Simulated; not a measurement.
# Collinear magnetic orders of KCo2Se2

Aim: find out whether KCo2Se2 carries moments, and which collinear order costs least.

Main program and level: unnamed code; PBE with U = 3.5 eV on Co d; plane-wave spin-polarised DFT, collinear, PAW, self-consistent single point; PAW set soft_1.

## 1. Set-up

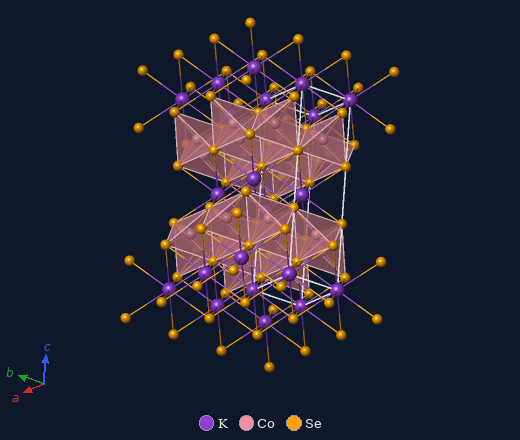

The starting structure, seen from a free direction (potassium purple, cobalt pink, selenium orange). 2×2×1 cells are drawn. This picture shows the conventional cell, with its axes. Some periodic images of atoms are drawn too.

## 2. Start 1: ferro ++

The first start has every moment pointing the same way.

Input file input.yaml:

```yaml
crystal:
  lattice:
    - [-1.948806, 1.948806, 6.67027]
    - [1.948806, -1.948806, 6.67027]
    - [1.948806, 1.948806, -6.67027]
  atoms:
    - { symbol: K, position: [0.0, 0.0, 0.0] }
    - { symbol: Co, position: [0.25, 0.75, 0.5], spin: 3.0 }
    - { symbol: Co, position: [0.75, 0.25, 0.5], spin: 3.0 }
    - { symbol: Se, position: [0.349074, 0.349074, 0.0] }
    - { symbol: Se, position: [0.650926, 0.650926, 0.0] }
magnetization:
  spin_polarized: true
kpoints:
  mp_grid: { grid: [8, 8, 8] }
hamiltonian:
  xc: pbe
  hubbard:
    sites: [{ species: Co, l: d, u_eff: 3.5 }]
    projectors: ortho-atomic
  pseudopotentials: { kind: paw, paw: { folder: soft_1 } }
scf:
  occupations: { method: fermi_dirac, width: 0.05 }
checkpoint:
  write: ground.run
  compress: false
  write_wavefunctions: false
  write_every: 100000
output:
  write_density: true
  write_potential: true
  elf: true
  volumetric_format: npy
```

The run is started by

```
$ dft run input.yaml --threads 4 --pin off --max-ram 8192MiB --backend cpu --events-out ev --progress --plain --runs-dir out
```

Numbers of over 12 decimals in the logs are rounded to 6 here.

Log:

```text
basis.fft_grid_basis auto: the FFT boxes are laid along the combinations [[1, -1, 0], [0, 1, 0], [1, 0, 1]] of the cell's own vectors, 5.512, 7.217 and 3.898 Å long. The dense box has 40×50×27 points. Along the cell's own vectors, as sized, it would have 50×50×50, 2.31 times as many. Of the 16 symmetry operations that the crystal satisfies within crystal.symmetry.tolerance (time reversal apart; of a slab, those that  [...]
Engine: dft, aarch64-unknown-linux-gnu
Pseudopotentials: kind: paw
Pseudopotential: K, paw, valence charge 9, recommended cutoff 420 eV (normal), soft_1/K.paw
Pseudopotential: Co, paw, valence charge 17, recommended cutoff 420 eV (normal), soft_1/Co.paw
Pseudopotential: Se, paw, valence charge 16, recommended cutoff 420 eV (normal), soft_1/Se.paw
Functional definition: PBE
  parameter kappa = 0.804
  parameter beta = 0.066725
  exchange = pbe_x(kappa = kappa, mu = beta*pi^2/3)
  correlation = pbe_c(beta = beta)
Crystal: 5 atoms, lattice volume = 101.331 Å³
Basis set: ecut = 420 eV, 1971 PW (Γ), FFT grids on a1−a2, a2, a1+a3
Bands: 49, of which v1, the nominal top of the filled ones, is band 38 counted from 1 (37 counted from 0)
Symmetry: 16 space group operations
Space group: I4/mmm (ITA 139), of the structure as read, at distance tolerance 4.7e-5 Å
Magnetic group: BNS 139.531 (UNI 1191), of the structure as read, at distance tolerance 4.7e-5 Å
k-points: 59 of 512
Non-local potential: K, projectors of the file, l = 0: 3, l = 1: 2, l = 2: 2
Non-local potential: Co, projectors of the file, l = 0: 3, l = 1: 2, l = 2: 3, l = 3: 1
Non-local potential: Se, projectors of the file, l = 0: 2, l = 1: 2, l = 2: 3, l = 3: 1
PAW form: soft (Blöchl's): semilocal exchange-correlation on the pseudo side does not see the compensation charge
PAW one-centre angular grid: K, 110 points (default); XC on 64 Gauss nodes
PAW one-centre angular grid: Co, 590 points (default); XC on 64 Gauss nodes
PAW one-centre angular grid: Se, 590 points (default); XC on 64 Gauss nodes
Initial density: superposition of atomic densities (chi_scale 0.1, normalization cell, long waves kept (reshape's long-wave potential 0.05 eV rms))
Starting moments: Σ|m| = 6 μB on 2 of 5 sites
Initial wavefunctions: pseudopotential atomic-orbital guess
Functional: x = pbe(κ = 0.804, μ = 0.219515), c = pbe(β = 0.066725)
SCF iter   1: F=—  HF=-22729.669868 eV  |F-HF|=—  |Δ(HF+E_count)|=         —  Δρ=2.08e-1 (↑3.39e-2 ↓2.08e-1)  dr2=4.60e1  dr2_m=9.45e0  M=2.630 μB ∫|m|=2.690 μB  β_m=0.30  ethr=3.10e-3  ⟨swp⟩=8.0  Hψ=23080  notcnv=0  defer=7
preconditioner: auto → Kerker (q_TF=auto, 2.595 Å⁻¹)  [metal: Δε(μ)=0.027 eV  Ē_g=11.522 eV  σ=0.050 eV  W_gap=0.13  n_scr=32 (ndim 8)  ℏωp=22.4 eV  f_vac=0.034  D(μ)=1.91/eV (n_scr^D=10)]
[...]
SCF 4 converged in 8 iterations: F = -22726.649463 eV  dr2 = 1.73e-9
[...]
spin=Collinear: Kerker preconditioning applied to the charge; magnetization (m = ρ↑ − ρ↓) channel mixes plain (no charge-response kernel on spin).
[...]
SCF 5 converged in 2 iterations: F = -22726.649463 eV  dr2 = 4.79e-10
Symmetry: 1 space group operations
k-points: 260 of 512 (time reversal used)
[...]
spin=Collinear: Kerker preconditioning applied to the charge; magnetization (m = ρ↑ − ρ↓) channel mixes plain (no charge-response kernel on spin).
[...]
SCF converged after 2 iterations
Stability not told: the lowest value that the SCF's own minimisation read on its close, 5.4e-2 (residual 3.7e-3), is positive but too near zero to vouch for directions that it does not look along: no lower mode is shown, and none is ruled out
Magnetization: 4.4750 μB (39.7375 up, 35.2625 down)
Absolute magnetization: 4.5207 μB (∫|ρ↑−ρ↓|, with the PAW one-centre terms)
Spin contamination: 0.0775 ħ² per cell (⟨S²⟩ above its minimum at these occupations)
Per-site moments (μB) at R_I (Å): [(0.019455, 1.407925), (1.946403, 0.971325), (1.963073, 0.971325), (0.077780, 0.971325), (0.077780, 0.971325)]
Free energy (F): -22726.649463 eV
Harris-Foulkes:  -22726.649463 eV  (|F-HF|=2.36e-10)
Internal energy: -22726.638162 eV  (E = F + TS)
E sigma→0 (E₀):  -22726.643813 eV
Entropy (-TS):   -0.011300 eV (-2.260 meV/atom)
Fermi energy:    9.882777 eV
--- Per-component energies (eV) ---
  E_band       = -1581.840341
  E_kinetic    = 1067.254209
  E_local      = -16080.278775  (includes V_loc(G=0)·N_el)
  E_nonlocal   = 191.929833
  E_hartree    = 7692.702524
  E_xc         = -490.562237
  E_vxc        = -584.169115  (∫ρ·V_xc dr)
  E_hubbard    = 2.293581  (on-site DFT+U / exact-exchange correction)
  E_vhub       = -22.646706  (the Hubbard potential's part of the band-sum identity)
  E_paw        = -8200.452610  (= ΣΔE_a)
  E_vpaw       = -1539.335145  (= ΣTr[D̂ρ^β])
  E_aug_tail   = -0.000731  (compensation charges beyond the density's cutoff)
  E_ewald      = -6909.523957
  E_smearing   = -0.011300  (= −TS)
  E_closure    = -0.000000  (closes the sum)
  Σ components = -22726.649463   (vs F -22726.649463, Δ=0.00e0)
--- Band table (eV; the first three rows and the last of 300) ---
  k-point 0 ↑: bands = [... 34 lower, 7.1065, 7.4419, 7.6136, 10.0908, 10.1683, 10.2524, 11.5429, 13.3158, ... 7 higher]
  k-point 1 ↑: bands = [... 34 lower, 6.9595, 7.2558, 7.7003, 9.4228, 9.6720, 10.0053, 12.6620, 14.0745, ... 7 higher]
  k-point 2 ↑: bands = [... 34 lower, 6.6087, 6.6118, 7.7869, 8.6746, 8.8589, 9.4602, 13.6453, 14.7271, ... 7 higher]
  k-point 149 ↓: bands = [... 34 lower, 9.3263, 10.4898, 11.5155, 12.1078, 12.3964, 13.2110, 13.3189, 13.4849, ... 7 higher]
Occupation matrices written to <dir>
Error: SIGTERM received: cancelled ahead of the end of the searches for a lower state and the checks behind the self-consistent cycle: the result that stood is reported, with what was made of it, and may lie above the state on which the run would have ended. A resume of <dir> goes on from the state saved last, or from a result that was left at `state.next`, and makes the searches and checks that nothing else bars: give the resume the same folder of runs
Name the folder of runs with --runs-dir
```

Elapsed: 12 min, on 4 threads of Arm Neoverse V2, shared host; peak memory 6.2 GiB.

The run was cut off at its time limit.

The program's message: “Error: SIGTERM received: cancelled ahead of the end of the searches for a lower state and the checks behind the self-consistent cycle: the result that stood is reported, with what was made of it, and …”

## 3. Start 2: antiferro +−

Now an order with opposed moments, at the same cutoff and smearing.

Edit input.yaml of step 2 so:

```diff
@@ -8,3 +8,3 @@
     - { symbol: Co, position: [0.25, 0.75, 0.5], spin: 3.0 }
-    - { symbol: Co, position: [0.75, 0.25, 0.5], spin: 3.0 }
+    - { symbol: Co, position: [0.75, 0.25, 0.5], spin: -3.0 }
     - { symbol: Se, position: [0.349074, 0.349074, 0.0] }
@@ -28,6 +28 @@
   write_every: 100000
-output:
-  write_density: true
-  write_potential: true
-  elf: true
-  volumetric_format: npy
```

Log:

```text
[...]
Crystal: 5 atoms, lattice volume = 101.331 Å³
Basis set: ecut = 420 eV, 1971 PW (Γ), FFT grids on a1+a3, a2+a3, a3
Bands: 49, of which v1, the nominal top of the filled ones, is band 38 counted from 1 (37 counted from 0)
Symmetry: 8 space group operations
[...]
k-points: 59 of 512 (time reversal used)
[...]
Starting moments: Σ|m| = 6 μB on 2 of 5 sites
Starting magnetic order: antiferromagnet; an inversion exchanges its spin sublattices: spin-degenerate at every k-point
[...]
SCF iter   1: F=—  HF=-22729.565856 eV  |F-HF|=—  |Δ(HF+E_count)|=         —  Δρ=1.55e-1 (↑1.55e-1 ↓1.55e-1)  dr2=4.96e1  dr2_m=1.02e1  M=0.000 μB ∫|m|=2.305 μB  β_m=0.30  ethr=3.10e-3  ⟨swp⟩=6.8  Hψ=22335  notcnv=0  defer=61
[...]
SCF iter  16: F=—  HF=-22726.553107 eV  |F-HF|=—  |Δ(HF+E_count)|=   1.62e-4  Δρ=1.23e-3 (↑3.64e-4 ↓1.23e-3)  dr2=1.81e-3  dr2_m=3.19e-4  M=0.005 μB ∫|m|=4.165 μB  β_m=0.30  ethr=5.43e-6  ⟨swp⟩=2.1  Hψ=7968  notcnv=0  defer=357
[...]
spin-set hold released at iteration 16 (site moments' squared step at or under half its running peak, from the soft ceiling on): the magnetisation degrees of freedom join the quasi-Newton model from the next iteration; the mixer history was flushed
SCF iter  17: F=—  HF=-22726.554152 eV  |F-HF|=—  |Δ(HF+E_count)|=   1.05e-3  Δρ=4.03e-4 (↑3.10e-4 ↓4.03e-4)  dr2=2.67e-4  dr2_m=6.62e-5  M=0.008 μB ∫|m|=4.170 μB  β_m=0.50  ethr=2.42e-6  ⟨swp⟩=1.9  Hψ=6008  notcnv=0  defer=357
[...]
SCF iter  30: F=-22726.555783 eV  HF=-22726.555783 eV  |F-HF|=2.57e-8  |Δ(HF+E_count)|=   3.47e-8  Δρ=4.18e-6 (↑4.18e-6 ↓1.95e-6)  dr2=3.02e-8  dr2_m=2.52e-9  M=-0.000 μB ∫|m|=4.180 μB  ethr=8.36e-12  ⟨swp⟩=1.3  Hψ=16481  notcnv=0
SCF 1 converged in 30 iterations: F = -22726.555783 eV  dr2 = 3.02e-8
[...]
Symmetry: 4 space group operations
k-points: 95 of 512 (time reversal used)
[...]
SCF iter   1: F=—  HF=-22726.555783 eV  |F-HF|=—  |Δ(HF+E_count)|=         —  Δρ=4.18e-6 (↑4.18e-6 ↓1.95e-6)  dr2=3.02e-8  dr2_m=2.53e-9  M=-0.000 μB ∫|m|=4.180 μB  ethr=4.02e-11  ⟨swp⟩=1.0  Hψ=39489  notcnv=0
[...]
spin=Collinear: Resta preconditioning applied to the charge; magnetization (m = ρ↑ − ρ↓) channel mixes plain (no charge-response kernel on spin).
SCF iter   2: F=—  HF=-22726.844668 eV  |F-HF|=—  |Δ(HF+E_count)|=   2.89e-1  Δρ=1.38e-3 (↑1.38e-3 ↓1.37e-3)  dr2=2.34e-3  dr2_m=1.10e-3  M=0.000 μB ∫|m|=4.166 μB  ethr=3.51e-6  ⟨swp⟩=2.0  Hψ=44558  notcnv=0
[...]
SCF iter   7: F=-22726.845299 eV  HF=-22726.845299 eV  |F-HF|=1.38e-8  |Δ(HF+E_count)|=  1.82e-11  Δρ=2.26e-6 (↑2.23e-6 ↓2.26e-6)  dr2=1.01e-8  dr2_m=2.99e-10  M=-0.000 μB ∫|m|=4.138 μB  ethr=1.35e-11  ⟨swp⟩=2.0  Hψ=29804  notcnv=0
SCF 2 converged in 7 iterations: F = -22726.845299 eV  dr2 = 1.01e-8
[...]
SCF iter   2: F=-22726.845299 eV  HF=-22726.845299 eV  |F-HF|=1.82e-9  |Δ(HF+E_count)|=   3.29e-9  Δρ=8.08e-7 (↑8.08e-7 ↓7.90e-7)  dr2=2.58e-9  dr2_m=3.14e-10  M=-0.000 μB ∫|m|=4.138 μB  ethr=1.34e-11  ⟨swp⟩=5.5  Hψ=27353  notcnv=0
SCF 3 converged in 2 iterations: F = -22726.845299 eV  dr2 = 2.58e-9
[...]
Symmetry: 2 space group operations
k-points: 150 of 512 (time reversal used)
[...]
SCF iter   4: F=-22726.845299 eV  HF=-22726.845299 eV  |F-HF|=1.78e-9  |Δ(HF+E_count)|=   7.68e-9  Δρ=7.47e-7 (↑7.46e-7 ↓7.47e-7)  dr2=2.43e-9  dr2_m=1.15e-10  M=0.000 μB ∫|m|=4.138 μB  ethr=1.33e-10  ⟨swp⟩=1.2  Hψ=30925  notcnv=0
an SCF along what the orbitals of the run's state read of its open shells (or to have them read: on a GPU, or by another smearing), with 6 of the crystal's symmetry operations given up (150 k-points in place of 59), reached no lower state that the run goes on to. This is no proof of a minimum
[...]
SCF iter   4: F=-22726.845299 eV  HF=-22726.845299 eV  |F-HF|=1.01e-9  |Δ(HF+E_count)|=   4.83e-8  Δρ=7.10e-7 (↑7.10e-7 ↓4.24e-7)  dr2=1.10e-9  dr2_m=3.33e-11  M=0.000 μB ∫|m|=4.138 μB  ethr=1.16e-10  ⟨swp⟩=1.0  Hψ=30600  notcnv=0
[...]
SCF converged after 2 iterations
[...]
Magnetization: -0.0000 μB (37.5000 up, 37.5000 down)
Absolute magnetization: 4.1360 μB (∫|ρ↑−ρ↓|, with the PAW one-centre terms)
[...]
Per-site moments (μB) at R_I (Å): [(-5.769789445448535e-8, 1.407925), (1.848988, 0.971325), (-1.848989, 0.971325), (0.029301, 0.971325), (-0.029302, 0.971325)]
Free energy (F): -22726.845299 eV
[...]
Internal energy: -22726.833423 eV  (E = F + TS)
E sigma→0 (E₀):  -22726.839361 eV
Entropy (-TS):   -0.011876 eV (-2.375 meV/atom)
Fermi energy:    10.026272 eV
[...]
--- Band table (eV; the first three rows and the last of 190) ---
  k-point 0 ↑: bands = [... 34 lower, 8.6079, 8.9596, 8.9616, 11.1873, 11.6440, 11.9529, 12.9286, 13.4026, ... 7 higher]
  k-point 1 ↑: bands = [... 34 lower, 8.2825, 8.8717, 8.9918, 10.5860, 12.0960, 12.3048, 12.9294, 14.2264, ... 7 higher]
  k-point 2 ↑: bands = [... 34 lower, 8.1605, 8.7807, 8.9498, 9.9064, 11.8885, 12.0514, 13.8001, 14.8930, ... 7 higher]
  k-point 94 ↓: bands = [... 34 lower, 8.4926, 8.6267, 8.9733, 11.0887, 11.2183, 12.9632, 13.2447, 13.2969, ... 7 higher]
Occupation matrices written to <dir>
```

It took 5.9 min on 4 threads; peak memory 3.8 GiB; 23 min of CPU time.

Site moment by atom:

| atom | site moment (μB) |
| --- | --- |
| K1 | 0.00 |
| Co2 | 1.85 |
| Co3 | -1.85 |
| Se4 | 0.03 |
| Se5 | -0.03 |

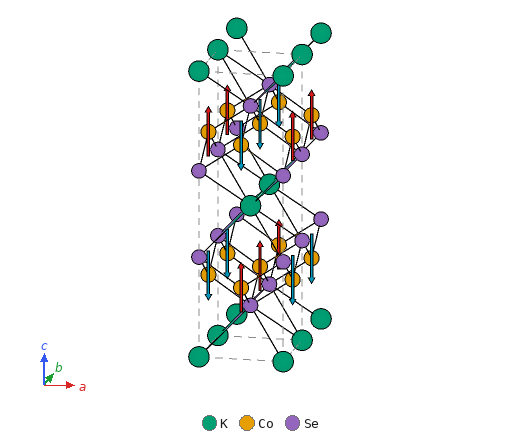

Site moment as arrows, the longest 1.85 μB. Up and down stand for the sign. Arrows give size and sign along the axis of quantisation, drawn up and down the page. The two directions have two colours. 1×2×1 conventional cells are drawn. Some periodic images of atoms are drawn too.

The run ends antiferromagnetic, with moments up to 1.85 μB.

## 4. Order 3, typed as antiferro q=(0,0,1/2) +−+−

Wavevectors q are in fractions of the reciprocal vectors of the first cell as typed.

To compare like with like, the orbital state of the lowest run so far is carried over.

The cell is doubled to 10 atoms to hold this order.

Input file input.yaml:

```yaml
crystal:
  lattice:
    - [-1.948806, 1.948806, 6.67027]
    - [1.948806, -1.948806, 6.67027]
    - [3.897612, 3.897612, -13.34054]
  atoms:
    - { symbol: K, position: [0.0, 0.0, 0.0] }
    - { symbol: K, position: [0.0, 0.0, 0.5] }
    - { symbol: Co, position: [0.25, 0.75, 0.25], spin: 3.0 }
    - { symbol: Co, position: [0.25, 0.75, 0.75], spin: -3.0 }
    - { symbol: Co, position: [0.75, 0.25, 0.25], spin: 3.0 }
    - { symbol: Co, position: [0.75, 0.25, 0.75], spin: -3.0 }
    - { symbol: Se, position: [0.349074, 0.349074, 0.0] }
    - { symbol: Se, position: [0.349074, 0.349074, 0.5] }
    - { symbol: Se, position: [0.650926, 0.650926, 0.0] }
    - { symbol: Se, position: [0.650926, 0.650926, 0.5] }
magnetization:
  spin_polarized: true
kpoints:
  mp_grid: { grid: [8, 8, 4] }
hamiltonian:
  xc: pbe
  hubbard:
    occupation_matrices:
      a1_more:
        matrix:
          - [0.9812, 0.0, 0.0, -0.0036, 0.0]
          - [0.0, 0.9533, 0.0, 0.0, 0.0]
          - [0.0, 0.0, 0.9805, 0.0, 0.0]
          - [-0.0036, 0.0, 0.0, 0.9772, 0.0]
          - [0.0, 0.0, 0.0, 0.0, 0.9703]
      a1_less:
        matrix:
          - [0.8942, 0.0, 0.0, 0.2218, 0.0]
          - [0.0, 0.7387, 0.0, 0.0, 0.0]
          - [0.0, 0.0, 0.1338, 0.0, 0.0]
          - [0.2218, 0.0, 0.0, 0.2058, 0.0]
          - [0.0, 0.0, 0.0, 0.0, 0.9703]
      a2_more:
        matrix:
          - [0.9812, 0.0, 0.0, -0.0036, 0.0]
          - [0.0, 0.9533, 0.0, 0.0, 0.0]
          - [0.0, 0.0, 0.9805, 0.0, 0.0]
          - [-0.0036, 0.0, 0.0, 0.9772, 0.0]
          - [0.0, 0.0, 0.0, 0.0, 0.9703]
      a2_less:
        matrix:
          - [0.8942, 0.0, 0.0, 0.2218, 0.0]
          - [0.0, 0.7387, 0.0, 0.0, 0.0]
          - [0.0, 0.0, 0.1338, 0.0, 0.0]
          - [0.2218, 0.0, 0.0, 0.2058, 0.0]
          - [0.0, 0.0, 0.0, 0.0, 0.9703]
    sites:
      - { site: 2, l: d, u_eff: 3.5, starting_ns: [{ spin: up, occupation_matrix: a1_more }, { spin: down, occupation_matrix: a1_less }] }
      - { site: 3, l: d, u_eff: 3.5, starting_ns: [{ spin: up, occupation_matrix: a1_less }, { spin: down, occupation_matrix: a1_more }] }
      - { site: 4, l: d, u_eff: 3.5, starting_ns: [{ spin: up, occupation_matrix: a2_more }, { spin: down, occupation_matrix: a2_less }] }
      - { site: 5, l: d, u_eff: 3.5, starting_ns: [{ spin: up, occupation_matrix: a2_less }, { spin: down, occupation_matrix: a2_more }] }
    projectors: ortho-atomic
  pseudopotentials: { kind: paw, paw: { folder: soft_1 } }
scf:
  occupations: { method: fermi_dirac, width: 0.05 }
  lower_state_search: "off"
checkpoint:
  write: ground.run
  compress: false
  write_wavefunctions: false
  write_every: 100000
```

Log:

```text
Warning: crystal.symmetry: narrowed to the stabiliser of the occupation matrices — unitary ops 8 → 4, anti-unitary 8 → 4; lowered by the specified shells (site 2, l: d), (site 3, l: d), (site 4, l: d), (site 5, l: d); largest admitted image defect 4.4e-16, smallest excluded 6.0e-1 — at a splitting's scale: the group the occupation matrices' own texture admits
[...]
--- Specified on-site occupations, and those of the state reported ---
  electrons in the specified blocks: 31.2212 specified, 31.2435 found
  site 3 (l=d) ↑: largest change of an orbital's occupation 0.3001; electrons 2.9428 specified, 2.9571 found; spectral distance 0.0262
[...]
site 2 (l=d) ↓: largest change of an orbital's occupation 0.3001; electrons 2.9428 specified, 2.9571 found; spectral distance 0.0262
[...]
Occupation matrices written to <dir>
[key lines of the parts left out:]
SCF converged after 31 iterations
Magnetization: 0.0000 μB (75.0000 up, 75.0000 down)
Free energy (F): -45453.750459 eV
Fermi energy:    10.024154 eV
```

Run time: 69 s. Hardware: 4 threads; peak memory 2.4 GiB.

Site moment by atom:

| atom | site moment (μB) |
| --- | --- |
| K1 | 0.00 |
| K2 | 0.00 |
| Co3 | 1.82 |
| Co4 | -1.82 |
| Co5 | 1.82 |
| Co6 | -1.82 |
| Se7 | 0.00 |
| Se8 | 0.00 |
| Se9 | 0.00 |
| Se10 | 0.00 |

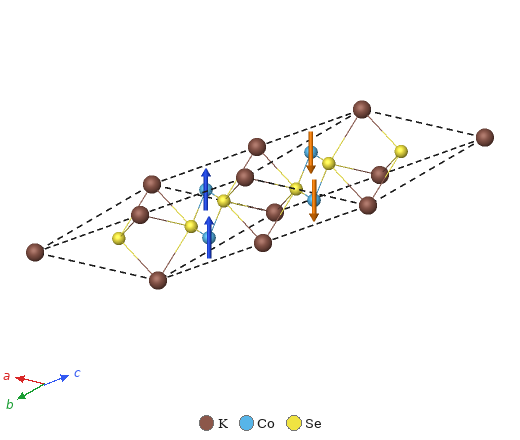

Site moment as arrows, the longest 1.82 μB. Up and down stand for the sign. Arrows give size and sign along the axis of quantisation, drawn up and down the page. The two directions have two colours. Bonds to atoms that aren't drawn are left out. Some periodic images of atoms are drawn too.

The run ends antiferromagnetic, with moments up to 1.82 μB.

[end of part 1 of 2]

[Logs and program files are shortened in this print: banners, set-up blocks, solver, clock and traceback lines can be left out without a mark of their own.]

[Logs are printed without paths, hosts, clocks, repeated set-up lines and the standing remarks that a program may print on its own settings, such as how far it seeks lower states.]

[Hosts, paths, dates, database ids (printed as entryN), source tags and the programs' standing remarks are cut or masked in the printed files.]

[Where a cell is said to come from a database of computed structures, the database is the Materials Project.]
